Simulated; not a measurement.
# Magnetic order in a calculation of EuCuO₂

EuCuO₂ (space group R3̄m, No. 166). Collinear spins, PBEsol+U. Red arrows stand for moments up, blue ones for moments down; the arrows' direction in space is only a way to draw them. Other atoms are drawn small. Thin lines mark a cell that repeats in the calculation.

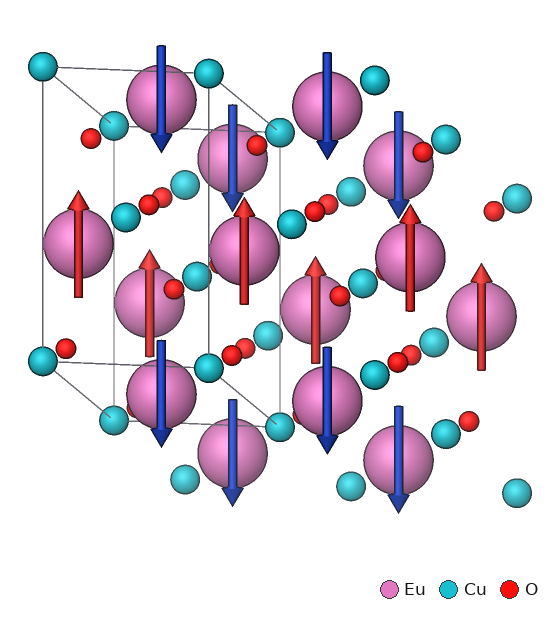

The Eu atoms carry 5.90 μB each, as the program attributes them to the atoms. Counted once each, as many moments point up as down, so the order is antiferromagnetic; the picture shows some atoms more than once. Seen from any one Eu atom, of the 6 Eu at 3.63 Å, 2 are parallel and 4 antiparallel; of the 6 Eu at 6.06 Å, 2 are parallel and 4 antiparallel; of the 6 Eu at 6.29 Å, 2 are parallel and 4 antiparallel. Whether this order is the lowest in energy takes runs of other orders to tell.

Cost of the run (SCF, PBEsol+U, spin-polarised, EuCuO2, 8 atoms, k-mesh 8×4×8, cutoff 420 eV): 48 s of wall time on 2 threads of Arm Neoverse V2, shared host.
